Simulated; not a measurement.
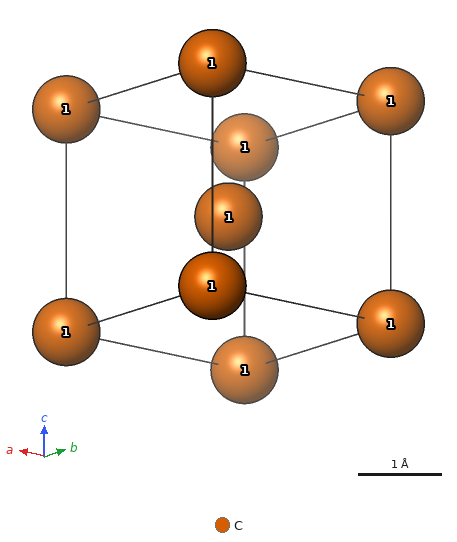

**Figure 1.** The structure as given in the input (ball-and-stick view of the cell 2 times as large as that of the calculation, set on its symmetry axes, seen at an oblique angle; atoms are numbered from 1 in the order of the input).

## Single-point calculation, with input and output: C

System: C (Im-3m, 1 atom in the cell).
Method: DFT PBE, scalar-relativistic, plane waves, PAW, no spin polarisation.

The structure was made by swapping elements on the sites of another compound; it need not be a known phase. It belongs to a series of runs on one base structure; here: Sn replaced by C, lengths x 0.728, a random strain and shift of atoms within the space group. Figures and captions count atoms from 1; the log counts them from 0 in places.

### Input file
```yaml
crystal:
  lattice:
    - [-1.4028104571, 1.4028104571, 1.4028104571]
    - [1.4028104571, -1.4028104571, 1.4028104571]
    - [1.4028104571, 1.4028104571, -1.4028104571]
  atoms:
    - { symbol: C, position: [0.0, 0.0, 0.0] }
basis:
  ecutwfc: 420
kpoints:
  mp_grid: { grid: [8, 8, 8] }
hamiltonian:
  xc: pbe
scf:
  occupations: { method: gaussian, width: 0.1 }
output:
  forces: true
  stress: true
  eigenvalues: true
```

Machine: 1 thread of an x86-64 CPU, shared host.

Launched with:
```bash
dft run input.yaml --threads 1 --pin off --max-ram 1331MiB --backend cpu --events-out ev --progress --plain --runs-dir out
```

### Log
```
Engine: dft, x86_64-unknown-linux-gnu
Pseudopotentials: kind: paw
Pseudopotential: C, paw, valence charge 4, recommended cutoff 420 eV (normal), C.paw
Functional definition: PBE
  parameter kappa = 0.804
  parameter beta = 0.06672455060314922
  exchange = pbe_x(kappa = kappa, mu = beta*pi^2/3)
  correlation = pbe_c(beta = beta)
Crystal: 1 atoms, lattice volume = 11.042 Å³
Basis set: ecut = 420 eV, 201 PW (Γ), exchange–correlation on 36×36×36 points (8 copies of the dense FFT grid, shifted against one another)
Bands: 6, of which v1, the nominal top of the filled ones, is band 2 counted from 1 (1 counted from 0)
Symmetry: 48 space group operations
Space group: Im-3m (ITA 229), of the structure as read, at distance tolerance 2.2e-5 Å
k-points: 29 of 512
Non-local potential: C, projectors of the file, l = 0: 2, l = 1: 2, l = 2: 1
PAW form: soft (Blöchl's): semilocal exchange-correlation on the pseudo side does not see the compensation charge
PAW one-centre angular grid: C, 110 points (default); XC on 64 Gauss nodes
Initial density: superposition of atomic densities (neutral atoms: chi_scale 0, normalization atom), corrected by the library's trained network
Initial wavefunctions: pseudopotential atomic-orbital guess
Functional: x = pbe(κ = 0.804, μ = 0.2195149727645171), c = pbe(β = 0.06672455060314922)
SCF iter   1: F=—  HF=-245.934975 eV  |F-HF|=—  |Δ(HF+E_count)|=         —  Δρ=2.79e-3  dr2=6.05e-4  ethr=1.77e-3  ⟨swp⟩=4.8  Hψ=1289  notcnv=0
preconditioner: auto → none  [metal: Δε(μ)=0.100 eV  Ē_g=16.284 eV  σ=0.100 eV  W_gap=0.47  n_scr=0 (ndim 8)  ℏωp=22.3 eV  f_vac=0.000  D(μ)=0.26/eV (n_scr^D=0)]
SCF iter   2: F=—  HF=-245.934872 eV  |F-HF|=—  |Δ(HF+E_count)|=   1.03e-4  Δρ=8.02e-4  dr2=2.55e-5  ethr=1.51e-5  ⟨swp⟩=1.1  Hψ=412  notcnv=0
SCF iter   3: F=—  HF=-245.934902 eV  |F-HF|=—  |Δ(HF+E_count)|=   3.05e-5  Δρ=3.14e-4  dr2=3.44e-6  ethr=6.36e-7  ⟨swp⟩=2.0  Hψ=221  notcnv=0
iter 4 did not close the SCF: its close was put off for the readings that it lacked (scf_convergence_deferred on its scf_iter line)
SCF iter   4: F=-245.934908 eV  HF=-245.934908 eV  |F-HF|=1.39e-8  |Δ(HF+E_count)|=   6.00e-6  Δρ=1.72e-5  dr2=2.58e-8  ethr=8.59e-8  ⟨swp⟩=2.3  Hψ=225  notcnv=0
iter 5 did not close the SCF: its close was put off for the readings that it lacked (scf_convergence_deferred on its scf_iter line)
SCF iter   5: F=-245.934908 eV  HF=-245.934908 eV  |F-HF|=5.00e-10  |Δ(HF+E_count)|=   9.01e-9  Δρ=3.35e-6  dr2=1.03e-9  ethr=6.45e-10  ⟨swp⟩=1.9  Hψ=221  notcnv=0
SCF iter   6: F=-245.934908 eV  HF=-245.934908 eV  |F-HF|=1.03e-11  |Δ(HF+E_count)|=  4.02e-10  Δρ=4.87e-7  dr2=2.22e-11  ethr=2.59e-11  ⟨swp⟩=1.6  Hψ=564  notcnv=0
SCF 1 converged in 6 iterations: F = -245.934908 eV  dr2 = 2.22e-11
  greatest PAW one-centre occupation: 0.771 electrons in one spin orbital (limit 2), on the C atom at site 0 (counted from 0), in its partial waves of l = 0
SCF converged after 6 iterations
Free energy (F): -245.934908 eV
Harris-Foulkes:  -245.934908 eV  (|F-HF|=1.03e-11)
Internal energy: -245.933586 eV  (E = F + TS)
E sigma→0 (E₀):  -245.934247 eV
Entropy (-TS):   -0.001322 eV (-1.322 meV/atom)
Fermi energy:    4.516954 eV
--- Per-component energies (eV) ---
  E_band       = -3.408626
  E_kinetic    = 70.476711
  E_local      = -65.161933  (includes V_loc(G=0)·N_el)
  E_nonlocal   = 28.711165
  E_hartree    = 9.853396
  E_xc         = -43.582544
  E_vxc        = -53.549909  (∫ρ·V_xc dr)
  E_paw        = -96.805571  (= ΣΔE_a)
  E_vpaw       = -3.591478  (= ΣTr[D̂ρ^β])
  E_aug_tail   = -0.000000  (compensation charges beyond the density's cutoff)
  E_ewald      = -149.424810
  E_smearing   = -0.001322  (= −TS)
  E_closure    = 0.000000  (closes the sum)
  Σ components = -245.934908   (vs F -245.934908, Δ=0.00e0)
--- Forces (eV/Å), atoms counted from 1 ---
  atom   1  C      0.00000000    -0.00000000     0.00000000
  max |Σ_I F_I| component: 4.93e-32 eV/Å
--- Stress (GPa, compression-positive) ---
      -29.846750       0.000000      -0.000000
        0.000000     -29.846750      -0.000000
       -0.000000       0.000000     -29.846750
  P = ⅓ Tr σ = -29.8468 GPa (-298.468 kbar)
--- Band table (eV; the first three rows and the last of 29) ---
  k-point 0: bands = ["-9.4299", "9.9933", "9.9933", "9.9933", "25.6167", "31.0465"]
  k-point 1: bands = ["-8.9484", "8.8518", "9.5383", "9.9085", "25.8908", "28.0596"]
  k-point 2: bands = ["-7.5282", "5.9285", "8.5775", "9.6976", "23.5449", "26.0696"]
  k-point 28: bands = ["0.8545", "4.0487", "4.0487", "4.0487", "16.1827", "16.1827"]
```

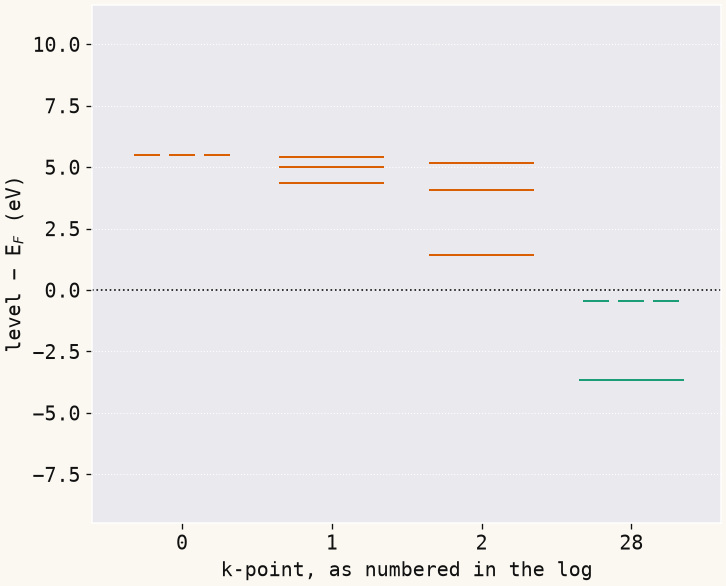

**Figure 2.** Kohn–Sham levels near the Fermi level (dotted) at the few k-points that the log prints; levels within 0.02 eV of each other stand side by side. The system is metallic on the full mesh.

### Results in brief

```json
{"quantity": "outcome", "value": "converged"}
{"quantity": "space group (tolerance 0.01 Å)", "value": "Im-3m (229)"}
{"quantity": "electrons treated", "value": "4"}
{"quantity": "free energy", "value": "−245.9349 eV"}
{"quantity": "Fermi energy", "value": "4.517 eV"}
{"quantity": "gap on the k-point mesh", "value": "none (metallic)"}
{"quantity": "pressure", "value": "−29.85 GPa"}
{"quantity": "largest force (length of the vector)", "value": "under 0.001 eV/Å"}
{"quantity": "wall time", "value": "1.2 s"}
{"quantity": "peak memory", "value": "0.26 GiB"}
```

### Remarks

The cell is under a tension of 30 GPa at this level, so it is not at its equilibrium volume.
